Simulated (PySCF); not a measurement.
# C₃H₄O: core binding energies at several levels of theory

How much do the core binding energies of C₃H₄O (`C#CCO`) depend on the level of theory, and what does each level cost?

Computed with PySCF 2.14.0, with density-fitted response routines of our own, on a single molecule in the gas phase. Atoms count from 0, in the outputs and in this text.

**Measured values to compare with.**

From Abu-samha, Wang, Carroll, Saethre, Boerve, Phys. Chem. Chem. Phys. 2026 (oxygen 1s photoelectron spectroscopy of gaseous alcohols), for the gas: O1s binding energy of O3 539.008 eV; C1s binding energy of C2 293.229 eV.

How close the calculation comes is told below.

**1. Starting geometry**

8 atoms, charge 0, multiplicity 1; geometry from: GFN2-xTB. The atoms were then displaced at random by about 0.01 Å, so the start is not that level's minimum.

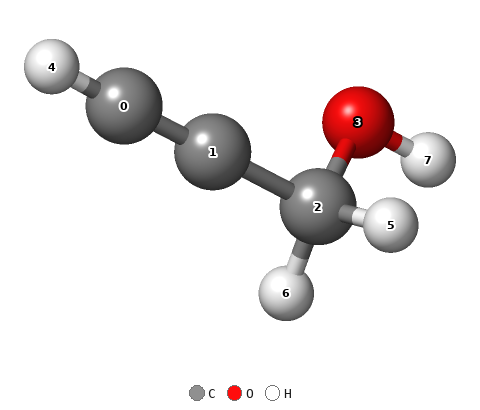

As it starts; carbon grey, oxygen red, hydrogen white, atoms numbered.

**2. Geometry optimisation at PBE0-D3(BJ)/def2-SVP**

The job: settings as JSON, then the geometry in Å.

```
{"job": {"xc": "PBE0", "basis": "def2-SVP", "d3": "d3bj", "grid": 1, "shake": 0.01, "kind": "geom"}, "charge": 0, "multiplicity": 1}
C      1.850470    -0.355050     0.782470
C      0.773240    -0.206940     0.219680
C     -0.528100    -0.037830    -0.440160
O     -1.321150     0.760020     0.376270
H      2.754300    -0.455920     1.243810
H     -0.348370     0.447740    -1.413690
H     -0.937870    -1.034930    -0.597310
H     -2.187400     0.863780    -0.068060
```

Launch:

```
$ OMP_NUM_THREADS=1 python probes_run.py task.json out
```

One launch serves the whole session: the jobs run in the order shown.

Log:

```text
step   0  E = -191.48781071  max force = 0.071037
step   1  E = -191.48754953  max force = 0.021656
step   2  E = -191.48967970  max force = 0.011027
step   3  E = -191.49174321  max force = 0.007618
step   4  E = -191.49196220  max force = 0.001377
step   5  E = -191.49197282  max force = 0.000308
optimisation converged
```

Run time: 13 s. Hardware: 1 thread of Arm Neoverse N1, shared host; peak memory 0.32 GiB.

The steps of the relaxation: (the energy doesn't fall at every step)

```csv
step,energy from step 0 (eV),largest force component (eV/Å)
0,0.0000,3.6529
1,0.0071,1.1136
2,-0.0509,0.5670
3,-0.1070,0.3917
4,-0.1130,0.0708
5,-0.1133,0.0158
```

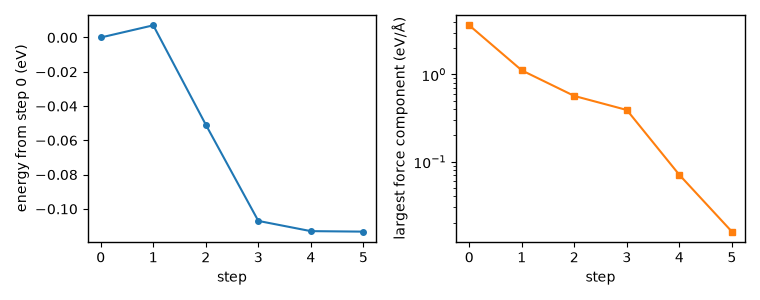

Energy and force, step by step.

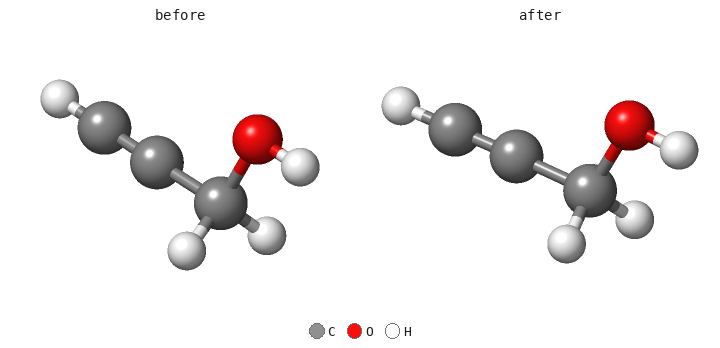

Before and after, at one scale.

Distances of close pairs at the start and the end, largest changes first:

```
 bond  before (Å)  after (Å)  change (Å)
C0–H4       1.020      1.074      +0.055
C2–H6       1.089      1.109      +0.020
O3–H7       0.979      0.962      -0.017
C0–C1       1.224      1.210      -0.014
C2–O3       1.390      1.401      +0.011
C1–C2       1.469      1.460      -0.009
C2–H5       1.103      1.110      +0.007
```

The next job starts from the end point, and lists it.

| at the end point | value |
| --- | --- |
| point group (found at 0.08 Å tolerance) | Cs |
| rotational constants (GHz, main isotopes) | 36.062, 4.627, 4.210 |
| dipole moment (D) | 1.93 |

**3. Core holes by ΔSCF: SCAN, X2C**

The job: settings as JSON, then the geometry in Å.

```
{"job": {"kind": "xps"}, "charge": 0, "multiplicity": 1}
C      1.953914    -0.144338     0.539304
C      0.808737    -0.108657     0.150551
C     -0.564591    -0.082980    -0.343755
O     -1.379035     0.674497     0.508692
H      2.970569    -0.177847     0.884853
H     -0.545239     0.326385    -1.375023
H     -0.912405    -1.132859    -0.430004
H     -2.278253     0.626811     0.169646
```

Level: delta-SCF UKS SCAN, pcX-2 on the ionised atom, pcseg-1 elsewhere, spin-free X2C.

Log:

```text
ground state, core basis on atom 0 (C), 107 functions
  cycle   1  E = -191.75494830  |g| = 6.49e-01
  cycle   2  E = -191.65364739  |g| = 9.67e-01
  cycle   3  E = -191.83987613  |g| = 1.08e-01
  cycle   4  E = -191.84218044  |g| = 3.11e-02
  cycle   5  E = -191.84240885  |g| = 9.88e-03
  cycle   6  E = -191.84241550  |g| = 8.64e-03
  cycle   7  E = -191.84243429  |g| = 1.12e-03
  cycle   8  E = -191.84243566  |g| = 3.88e-04
  E(ground) = -191.85031103 Eh
hole in C 1s of atom 0
  cycle   1  E = -180.59918455  |g| = 1.50e+00
  cycle   2  E = -178.12795438  |g| = 2.27e+00
  cycle   3  E = -180.77896418  |g| = 9.45e-01
  cycle   4  E = -181.11446242  |g| = 3.17e-01
  cycle   5  E = -181.12897439  |g| = 2.85e-01
  cycle   6  E = -181.16247796  |g| = 8.01e-02
  cycle   7  E = -181.16576051  |g| = 2.42e-02
  cycle   8  E = -181.16617301  |g| = 1.15e-02
  cycle   9  E = -181.16638653  |g| = 6.49e-03
  cycle  10  E = -181.16651442  |g| = 3.30e-03
  cycle  11  E = -181.16653748  |g| = 1.01e-03
  cycle  12  E = -181.16653860  |g| = 3.38e-04
  E(ion) = -181.17324169 Eh   <S^2> = 0.8445   hole on atom = 1.000   binding energy = 290.538 eV
ground state, core basis on atom 1 (C), 107 functions
  cycle   1  E = -191.84293795  |g| = 6.43e-02
  cycle   2  E = -191.84132265  |g| = 8.46e-02
  cycle   3  E = -191.84252831  |g| = 5.04e-02
  cycle   4  E = -191.84318827  |g| = 6.24e-03
  cycle   5  E = -191.84319792  |g| = 6.84e-04
  cycle   6  E = -191.84319884  |g| = 2.94e-04
  E(ground) = -191.85150978 Eh
hole in C 1s of atom 1
  cycle   1  E = -180.59339153  |g| = 1.51e+00
  cycle   2  E = -179.60319587  |g| = 1.98e+00
  cycle   3  E = -180.84316343  |g| = 8.31e-01
  cycle   4  E = -181.08799115  |g| = 3.36e-01
  cycle   5  E = -181.14811076  |g| = 9.79e-02
  cycle   6  E = -181.15351489  |g| = 3.58e-02
  cycle   7  E = -181.15429325  |g| = 1.77e-02
  cycle   8  E = -181.15471746  |g| = 1.07e-02
  cycle   9  E = -181.15503327  |g| = 7.27e-03
  cycle  10  E = -181.15519898  |g| = 3.36e-03
  cycle  11  E = -181.15522552  |g| = 1.23e-03
  cycle  12  E = -181.15522837  |g| = 4.18e-04
  E(ion) = -181.16189803 Eh   <S^2> = 0.8705   hole on atom = 1.000   binding energy = 290.879 eV
ground state, core basis on atom 2 (C), 107 functions
  cycle   1  E = -191.84217140  |g| = 5.95e-02
  cycle   2  E = -191.84166738  |g| = 4.92e-02
  cycle   3  E = -191.84141486  |g| = 5.74e-02
  cycle   4  E = -191.84228083  |g| = 9.17e-03
  cycle   5  E = -191.84230043  |g| = 1.28e-03
  cycle   6  E = -191.84229986  |g| = 4.11e-04
  E(ground) = -191.84871101 Eh
hole in C 1s of atom 2
  cycle   1  E = -180.51709764  |g| = 1.50e+00
  cycle   2  E = -179.45192667  |g| = 2.05e+00
  cycle   3  E = -180.84382592  |g| = 6.61e-01
  cycle   4  E = -180.91003396  |g| = 5.28e-01
  cycle   5  E = -181.05923245  |g| = 1.02e-01
  cycle   6  E = -181.06394779  |g| = 3.15e-02
  cycle   7  E = -181.06437119  |g| = 1.21e-02
  cycle   8  E = -181.06443941  |g| = 6.60e-03
  cycle   9  E = -181.06448101  |g| = 2.88e-03
  cycle  10  E = -181.06450985  |g| = 1.97e-03
  cycle  11  E = -181.06452924  |g| = 1.32e-03
  cycle  12  E = -181.06454246  |g| = 8.27e-04
  cycle  13  E = -181.06454917  |g| = 3.62e-04
  E(ion) = -181.07029606 Eh   <S^2> = 0.7792   hole on atom = 1.000   binding energy = 293.296 eV
ground state, core basis on atom 3 (O), 107 functions
  cycle   1  E = -191.86904837  |g| = 9.27e-02
  cycle   2  E = -191.86895522  |g| = 3.20e-02
  cycle   3  E = -191.86880845  |g| = 4.40e-02
  cycle   4  E = -191.86913099  |g| = 2.18e-03
  cycle   5  E = -191.86913316  |g| = 9.60e-04
  cycle   6  E = -191.86913213  |g| = 4.12e-04
  E(ground) = -191.87424524 Eh
hole in O 1s of atom 3
  cycle   1  E = -171.25549287  |g| = 2.21e+00
  cycle   2  E = -169.28287517  |g| = 2.69e+00
  cycle   3  E = -171.61447237  |g| = 8.78e-01
  cycle   4  E = -171.81540084  |g| = 6.41e-01
  cycle   5  E = -171.96035162  |g| = 4.12e-01
  cycle   6  E = -172.05303816  |g| = 7.30e-02
  cycle   7  E = -172.05538452  |g| = 1.79e-02
  cycle   8  E = -172.05553238  |g| = 5.82e-03
  cycle   9  E = -172.05555635  |g| = 2.06e-03
  cycle  10  E = -172.05556243  |g| = 1.05e-03
  cycle  11  E = -172.05556685  |g| = 7.41e-04
  cycle  12  E = -172.05556991  |g| = 4.39e-04
  E(ion) = -172.06158349 Eh   <S^2> = 0.7650   hole on atom = 1.000   binding energy = 539.130 eV
```

It took 18 s on 1 thread of Arm Neoverse N1, shared host; peak memory 0.35 GiB.

The holes in one table. −ε is the ground-state orbital energy:

| hole | stands for | environment | ΔSCF (eV) | −ε (eV) | ⟨S²⟩ | measured (eV) |
| --- | --- | --- | --- | --- | --- | --- |
| C1s on C0 | C0 | terminal alkyne carbon | 290.54 | 273.6 | 0.844 | – |
| C1s on C1 | C1 | alkyne carbon | 290.88 (doubtful) | 273.7 | 0.871 | – |
| C1s on C2 | C2 | propargylic sp3 CH2 bonded to O | 293.30 | 275.8 | 0.779 | 293.23 |
| O1s on O3 | O3 | alcohol oxygen | 539.13 | 516.9 | 0.765 | 539.01 |

Measured: gas; Abu-samha, Wang, Carroll, Saethre, Boerve, Phys. Chem. Chem. Phys. 2026 (oxygen 1s photoelectron spectroscopy of gaseous alcohols).

Doubtful: the ion did not converge, its hole moved, or its ⟨S²⟩ is well above 0.75.

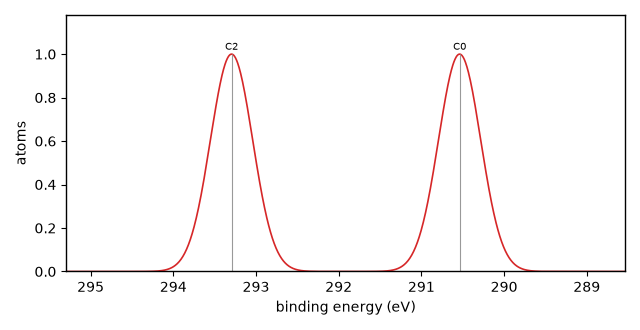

The C1s photoelectron lines, weighted by the number of atoms. Only 2 of the 3 C atoms are covered by sound results. Lines are broadened to a width of 0.60 eV (Gaussian).

**4. X-ray photoelectron lines: r2SCAN, X2C**

Same as in step 3 but for these lines:

```diff
@@ -1,2 +1,2 @@
-{"job": {"kind": "xps"}, "charge": 0, "multiplicity": 1}
+{"job": {"kind": "xps", "xc": "r2SCAN"}, "charge": 0, "multiplicity": 1}
 C      1.953914    -0.144338     0.539304
```

Method: delta-SCF UKS r2SCAN, pcX-2 on the ionised atom, pcseg-1 elsewhere, spin-free X2C.

Log:

```text
ground state, core basis on atom 0 (C), 107 functions
  cycle   1  E = -191.73128607  |g| = 6.63e-01
  cycle   2  E = -191.61497186  |g| = 1.02e+00
  cycle   3  E = -191.81766110  |g| = 1.26e-01
  cycle   4  E = -191.82001492  |g| = 7.36e-02
  cycle   5  E = -191.82111463  |g| = 3.51e-02
  cycle   6  E = -191.82142758  |g| = 3.54e-03
  cycle   7  E = -191.82142998  |g| = 8.24e-04
  cycle   8  E = -191.82143081  |g| = 2.48e-04
  E(ground) = -191.82123287 Eh
hole in C 1s of atom 0
  cycle   1  E = -180.58552647  |g| = 1.50e+00
  cycle   2  E = -178.07569703  |g| = 2.29e+00
  cycle   3  E = -180.76051032  |g| = 9.38e-01
  cycle   4  E = -181.09429492  |g| = 3.14e-01
  cycle   5  E = -181.10461653  |g| = 2.92e-01
  cycle   6  E = -181.14112302  |g| = 7.78e-02
  cycle   7  E = -181.14417623  |g| = 1.99e-02
  cycle   8  E = -181.14439470  |g| = 7.60e-03
  cycle   9  E = -181.14447398  |g| = 3.74e-03
  cycle  10  E = -181.14452087  |g| = 1.65e-03
  cycle  11  E = -181.14453045  |g| = 4.78e-04
  E(ion) = -181.14423933 Eh   <S^2> = 0.8091   hole on atom = 1.000   binding energy = 290.536 eV
ground state, core basis on atom 1 (C), 107 functions
  cycle   1  E = -191.82236362  |g| = 6.98e-02
  cycle   2  E = -191.82012417  |g| = 9.90e-02
  cycle   3  E = -191.82195520  |g| = 5.20e-02
  cycle   4  E = -191.82266381  |g| = 3.40e-03
  cycle   5  E = -191.82266883  |g| = 3.92e-04
  E(ground) = -191.82254743 Eh
hole in C 1s of atom 1
  cycle   1  E = -180.58004636  |g| = 1.51e+00
  cycle   2  E = -179.55808568  |g| = 2.00e+00
  cycle   3  E = -180.83188607  |g| = 8.14e-01
  cycle   4  E = -181.06160610  |g| = 3.50e-01
  cycle   5  E = -181.12555677  |g| = 1.06e-01
  cycle   6  E = -181.13166774  |g| = 3.29e-02
  cycle   7  E = -181.13215702  |g| = 1.42e-02
  cycle   8  E = -181.13235256  |g| = 6.45e-03
  cycle   9  E = -181.13245387  |g| = 4.08e-03
  cycle  10  E = -181.13251908  |g| = 1.13e-03
  cycle  11  E = -181.13252247  |g| = 2.97e-04
  E(ion) = -181.13227810 Eh   <S^2> = 0.8234   hole on atom = 1.000   binding energy = 290.897 eV
ground state, core basis on atom 2 (C), 107 functions
  cycle   1  E = -191.82030176  |g| = 6.59e-02
  cycle   2  E = -191.82008571  |g| = 4.21e-02
  cycle   3  E = -191.82011896  |g| = 3.85e-02
  cycle   4  E = -191.82037438  |g| = 1.90e-02
  cycle   5  E = -191.82046800  |g| = 2.13e-03
  cycle   6  E = -191.82046914  |g| = 2.69e-04
  E(ground) = -191.82014745 Eh
hole in C 1s of atom 2
  cycle   1  E = -180.50398771  |g| = 1.50e+00
  cycle   2  E = -179.42902480  |g| = 2.05e+00
  cycle   3  E = -180.81149376  |g| = 6.77e-01
  cycle   4  E = -180.88515931  |g| = 5.42e-01
  cycle   5  E = -181.03986729  |g| = 9.75e-02
  cycle   6  E = -181.04420332  |g| = 3.10e-02
  cycle   7  E = -181.04459240  |g| = 9.84e-03
  cycle   8  E = -181.04463413  |g| = 3.06e-03
  cycle   9  E = -181.04464187  |g| = 1.01e-03
  cycle  10  E = -181.04464284  |g| = 4.79e-04
  E(ion) = -181.04426634 Eh   <S^2> = 0.7669   hole on atom = 1.000   binding energy = 293.227 eV
ground state, core basis on atom 3 (O), 107 functions
  cycle   1  E = -191.84679393  |g| = 1.02e-01
  cycle   2  E = -191.84645144  |g| = 5.37e-02
  cycle   3  E = -191.84622539  |g| = 6.18e-02
  cycle   4  E = -191.84688923  |g| = 1.94e-02
  cycle   5  E = -191.84698675  |g| = 2.08e-03
  cycle   6  E = -191.84698755  |g| = 2.98e-04
  E(ground) = -191.84701558 Eh
hole in O 1s of atom 3
  cycle   1  E = -171.24118897  |g| = 2.21e+00
  cycle   2  E = -169.05573707  |g| = 2.78e+00
  cycle   3  E = -171.57487621  |g| = 8.87e-01
  cycle   4  E = -171.78708177  |g| = 6.52e-01
  cycle   5  E = -171.93310851  |g| = 4.35e-01
  cycle   6  E = -172.03289998  |g| = 8.03e-02
  cycle   7  E = -172.03568734  |g| = 1.87e-02
  cycle   8  E = -172.03583991  |g| = 4.75e-03
  cycle   9  E = -172.03585235  |g| = 1.10e-03
  cycle  10  E = -172.03585364  |g| = 4.08e-04
  E(ion) = -172.03563049 Eh   <S^2> = 0.7604   hole on atom = 1.000   binding energy = 539.095 eV
```

Run time: 16 s. Hardware: 1 thread of Arm Neoverse N1, shared host; peak memory 0.35 GiB.

Binding energies by hole, beside the orbital energy of the ground state; the difference holds orbital relaxation and, for a density functional, its self-interaction error:

```
     hole  stands for                      environment  ΔSCF (eV)  −ε (eV)   ⟨S²⟩  measured (eV)
C1s on C0          C0           terminal alkyne carbon     290.54    273.2  0.809              –
C1s on C1          C1                    alkyne carbon     290.90    273.3  0.823              –
C1s on C2          C2  propargylic sp3 CH2 bonded to O     293.23    275.4  0.767         293.23
O1s on O3          O3                   alcohol oxygen     539.10    516.4  0.760         539.01
```

Measured: gas; Abu-samha, Wang, Carroll, Saethre, Boerve, Phys. Chem. Chem. Phys. 2026 (oxygen 1s photoelectron spectroscopy of gaseous alcohols).

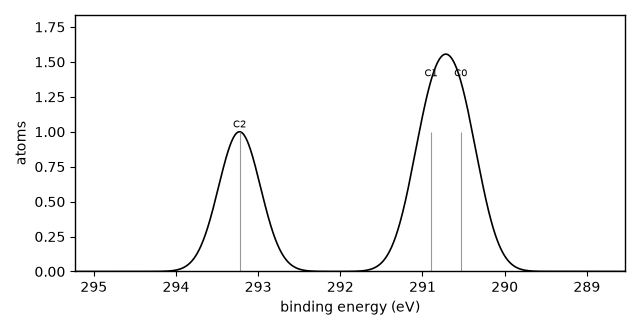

The C1s photoelectron lines, weighted by the number of atoms. Lines are broadened to a width of 0.60 eV (Gaussian).

**5. Core-electron binding energies: B3LYP, X2C**

Same as in step 4 but for these lines:

```diff
@@ -1,2 +1,2 @@
-{"job": {"kind": "xps", "xc": "r2SCAN"}, "charge": 0, "multiplicity": 1}
+{"job": {"kind": "xps", "xc": "B3LYP"}, "charge": 0, "multiplicity": 1}
 C      1.953914    -0.144338     0.539304
```

Level: delta-SCF UKS B3LYP, pcX-2 on the ionised atom, pcseg-1 elsewhere, spin-free X2C.

Log:

```text
ground state, core basis on atom 0 (C), 107 functions
  cycle   1  E = -191.85871423  |g| = 6.54e-01
  cycle   2  E = -191.77684734  |g| = 9.31e-01
  cycle   3  E = -191.94214105  |g| = 9.57e-02
  cycle   4  E = -191.94344279  |g| = 5.80e-02
  cycle   5  E = -191.94414914  |g| = 2.48e-02
  cycle   6  E = -191.94429665  |g| = 2.75e-03
  cycle   7  E = -191.94429792  |g| = 5.46e-04
  cycle   8  E = -191.94429784  |g| = 1.19e-04
  E(ground) = -191.94418613 Eh
hole in C 1s of atom 0
  cycle   1  E = -180.70311274  |g| = 1.51e+00
  cycle   2  E = -179.72622835  |g| = 1.94e+00
  cycle   3  E = -181.11072335  |g| = 5.70e-01
  cycle   4  E = -181.21860717  |g| = 2.97e-01
  cycle   5  E = -181.25746071  |g| = 6.73e-02
  cycle   6  E = -181.25975857  |g| = 2.62e-02
  cycle   7  E = -181.26007221  |g| = 6.74e-03
  cycle   8  E = -181.26012917  |g| = 4.50e-03
  cycle   9  E = -181.26016432  |g| = 2.03e-03
  cycle  10  E = -181.26018091  |g| = 6.33e-04
  cycle  11  E = -181.26018105  |g| = 1.36e-04
  E(ion) = -181.26007566 Eh   <S^2> = 0.7821   hole on atom = 1.000   binding energy = 290.729 eV
ground state, core basis on atom 1 (C), 107 functions
  cycle   1  E = -191.94483561  |g| = 4.61e-02
  cycle   2  E = -191.94439592  |g| = 4.74e-02
  cycle   3  E = -191.94468978  |g| = 3.23e-02
  cycle   4  E = -191.94494722  |g| = 3.71e-03
  cycle   5  E = -191.94495056  |g| = 2.72e-04
  E(ground) = -191.94496305 Eh
hole in C 1s of atom 1
  cycle   1  E = -180.69807116  |g| = 1.52e+00
  cycle   2  E = -179.82926156  |g| = 1.94e+00
  cycle   3  E = -181.01262415  |g| = 7.31e-01
  cycle   4  E = -181.20984350  |g| = 2.67e-01
  cycle   5  E = -181.24707557  |g| = 4.88e-02
  cycle   6  E = -181.24831398  |g| = 1.46e-02
  cycle   7  E = -181.24847048  |g| = 6.04e-03
  cycle   8  E = -181.24853226  |g| = 4.21e-03
  cycle   9  E = -181.24857600  |g| = 2.19e-03
  cycle  10  E = -181.24859073  |g| = 3.57e-04
  E(ion) = -181.24860403 Eh   <S^2> = 0.7868   hole on atom = 1.000   binding energy = 291.063 eV
ground state, core basis on atom 2 (C), 107 functions
  cycle   1  E = -191.94294909  |g| = 4.58e-02
  cycle   2  E = -191.94288828  |g| = 2.93e-02
  cycle   3  E = -191.94299721  |g| = 1.75e-02
  cycle   4  E = -191.94305064  |g| = 4.72e-03
  cycle   5  E = -191.94305503  |g| = 1.31e-03
  cycle   6  E = -191.94305531  |g| = 1.56e-04
  E(ground) = -191.94289964 Eh
hole in C 1s of atom 2
  cycle   1  E = -180.62202812  |g| = 1.51e+00
  cycle   2  E = -179.86188113  |g| = 1.90e+00
  cycle   3  E = -181.03580782  |g| = 5.20e-01
  cycle   4  E = -181.07482432  |g| = 4.15e-01
  cycle   5  E = -181.16102892  |g| = 6.88e-02
  cycle   6  E = -181.16301987  |g| = 2.37e-02
  cycle   7  E = -181.16322461  |g| = 6.18e-03
  cycle   8  E = -181.16324380  |g| = 1.56e-03
  cycle   9  E = -181.16324688  |g| = 6.02e-04
  cycle  10  E = -181.16324813  |g| = 1.96e-04
  E(ion) = -181.16309334 Eh   <S^2> = 0.7608   hole on atom = 1.000   binding energy = 293.333 eV
ground state, core basis on atom 3 (O), 107 functions
  cycle   1  E = -191.97072816  |g| = 6.68e-02
  cycle   2  E = -191.97062643  |g| = 3.37e-02
  cycle   3  E = -191.97062438  |g| = 3.31e-02
  cycle   4  E = -191.97081161  |g| = 7.13e-03
  cycle   5  E = -191.97082369  |g| = 1.15e-03
  cycle   6  E = -191.97082440  |g| = 1.90e-04
  E(ground) = -191.97037730 Eh
hole in O 1s of atom 3
  cycle   1  E = -171.36942289  |g| = 2.22e+00
  cycle   2  E = -170.81007054  |g| = 2.25e+00
  cycle   3  E = -172.03645442  |g| = 5.31e-01
  cycle   4  E = -172.02737987  |g| = 5.00e-01
  cycle   5  E = -172.15863511  |g| = 1.04e-01
  cycle   6  E = -172.16383316  |g| = 2.83e-02
  cycle   7  E = -172.16421451  |g| = 3.31e-03
  cycle   8  E = -172.16421954  |g| = 1.21e-03
  cycle   9  E = -172.16422067  |g| = 3.38e-04
  E(ion) = -172.16380412 Eh   <S^2> = 0.7573   hole on atom = 1.000   binding energy = 538.964 eV
```

Run time: 17 s. Hardware: 1 thread of Arm Neoverse N1, shared host; peak memory 0.4 GiB.

The holes in one table. −ε is the ground-state orbital energy:

| hole | stands for | environment | ΔSCF (eV) | −ε (eV) | ⟨S²⟩ | measured (eV) |
| --- | --- | --- | --- | --- | --- | --- |
| C1s on C0 | C0 | terminal alkyne carbon | 290.73 | 277.0 | 0.782 | – |
| C1s on C1 | C1 | alkyne carbon | 291.06 | 277.1 | 0.787 | – |
| C1s on C2 | C2 | propargylic sp3 CH2 bonded to O | 293.33 | 279.2 | 0.761 | 293.23 |
| O1s on O3 | O3 | alcohol oxygen | 538.96 | 521.2 | 0.757 | 539.01 |

Measured: gas; Abu-samha, Wang, Carroll, Saethre, Boerve, Phys. Chem. Chem. Phys. 2026 (oxygen 1s photoelectron spectroscopy of gaseous alcohols).

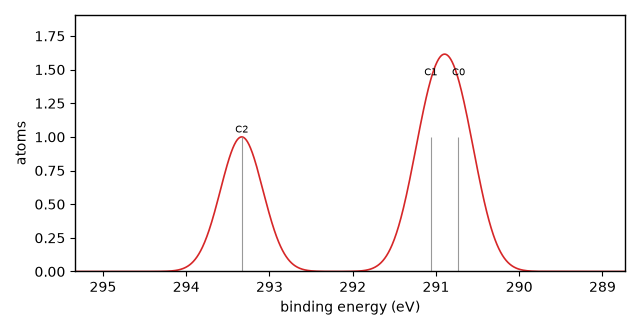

The C1s photoelectron lines, weighted by the number of atoms. Lines are broadened to a width of 0.60 eV (Gaussian).

(Part 1 of 4 ends here.)
